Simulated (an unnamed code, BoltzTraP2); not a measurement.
The system is Ca2Sn, space group Fm-3m.

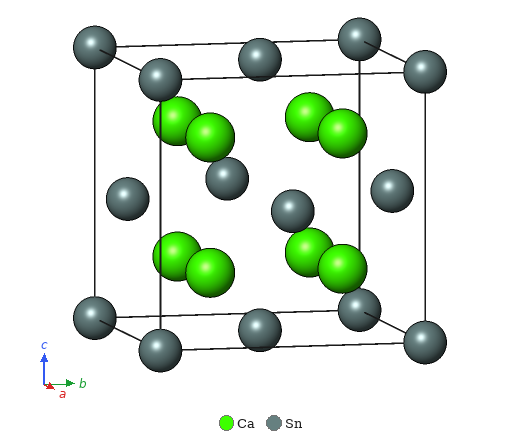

The structure (calcium green, tin teal). Some periodic images of atoms are drawn too.

```yaml
crystal:
  lattice:
    - [0.00000, 3.73507, 3.73507]
    - [3.73507, 0.00000, 3.73507]
    - [3.73507, 3.73507, 0.00000]
  atoms:
    - { symbol: Ca, position: [0.75000, 0.75000, 0.75000] }
    - { symbol: Ca, position: [0.25000, 0.25000, 0.25000] }
    - { symbol: Sn, position: [0.00000, 0.00000, 0.00000] }
```

Level of theory: DFT PBEsol, scalar-relativistic, plane waves, PAW, in the unnamed code. Settings: cutoff 420 eV, 6×6×6 k-mesh, Gaussian occupations, smearing width 0.01 eV, band mesh 14×14×14. Semilocal functionals usually give gaps that are too small, and light masses that are too light along with them. Spin–orbit coupling is left out, which can shift and split bands of the heavier elements.

Question: Give the electronic bands at this level of theory.

The 34 valence electrons fill 17 bands exactly, which allows a gap. The path shows an indirect gap of 0.61 eV (valence top between K and Γ, conduction bottom at X). The least direct gap is 0.66 eV.

Electronic bands along the path, in eV, zero at the Fermi level of the run; v1 is the highest filled band, c1 the lowest empty one:

```csv
point,v3,v2,v1,c1,c2,c3,c4
Γ,-0.54,-0.54,-0.54,1.47,1.60,1.60,4.29
X,-2.29,-0.35,-0.35,0.31,1.26,2.14,3.36
U,-1.93,-1.29,-0.32,0.73,1.99,2.30,2.86
jump to K,-1.93,-1.29,-0.32,0.73,1.99,2.30,2.86
Γ,-0.54,-0.54,-0.54,1.47,1.60,1.60,4.29
L,-2.28,-0.31,-0.31,2.04,2.04,2.13,2.59
W,-1.58,-1.58,-0.68,0.96,2.18,2.18,2.91
X,-2.29,-0.35,-0.35,0.31,1.26,2.14,3.36
```

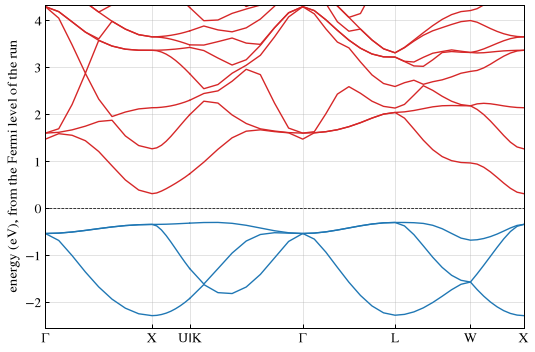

Electronic bands along the path; lines of filled and empty bands in two colours.

Measured cost of this study's runs, whether or not they are used above (PBEsol, Ca2Sn, 3 atoms), all on 2 threads of Arm Neoverse V2, shared host:

| program | run | k-mesh | cutoff | dense mesh | runs | wall time |
| --- | --- | --- | --- | --- | --- | --- |
| unnamed code | SCF | 4×4×4 | 420 eV | – | 1 | 0.66 s |
| unnamed code | cell relaxation | 6×6×6 | 420 eV | – | 2 | 2.2 to 4.2 s each |
| unnamed code | SCF, dense-mesh levels and bands, from a saved state | 6×6×6 | 420 eV | 14×14×14 | 1 | 5.9 s |
| unnamed code | SCF and states at listed k-points, from a saved state | 6×6×6 | 420 eV | – | 3 | 1.7 to 7 s each |
| BoltzTraP2 | BoltzTraP2 interpolation and integration | – | – | 14×14×14 | 2 | 3.5 to 4.5 s each |
| unnamed code | SCF and states at listed k-points | 6×6×6 | 420 eV | – | 4 | 1.6 to 2.5 s each |
| unnamed code | SCF (altered settings) | 6×6×6 | 420 eV | – | 1 | 1.6 s |
| unnamed code | SCF | 6×6×6 | 420 eV | – | 1 | 2.5 s |
| unnamed code | relaxation of atoms and states at listed k-points | 6×6×6 | 420 eV | – | 2 | 5.6 to 6 s each |
| unnamed code | relaxation of atoms (altered settings) | 6×6×6 | 420 eV | – | 1 | 29 s |
| unnamed code | DFPT phonons | 6×6×6 | 420 eV | – | 1 | 44 s |
| unnamed code | SCF | 6×6×6 | 979.6 eV | – | 1 | 3.5 s |
| unnamed code | SCF, dense-mesh levels and bands, from a saved state | 6×6×6 | 979.6 eV | 14×14×14 | 1 | 21 s |
| unnamed code | SCF and states at listed k-points, from a saved state | 6×6×6 | 979.6 eV | – | 3 | 5.6 to 26 s each |

[Launcher and loader lines and one remark on files are left out of these logs.]

[Logs are printed without paths, hosts, clocks, repeated set-up lines and the standing remarks that a program may print on its own settings, such as how far it seeks lower states.]

[Hosts, paths, dates, database ids (printed as entryN), source tags and the programs' standing remarks are cut or masked in the printed files.]
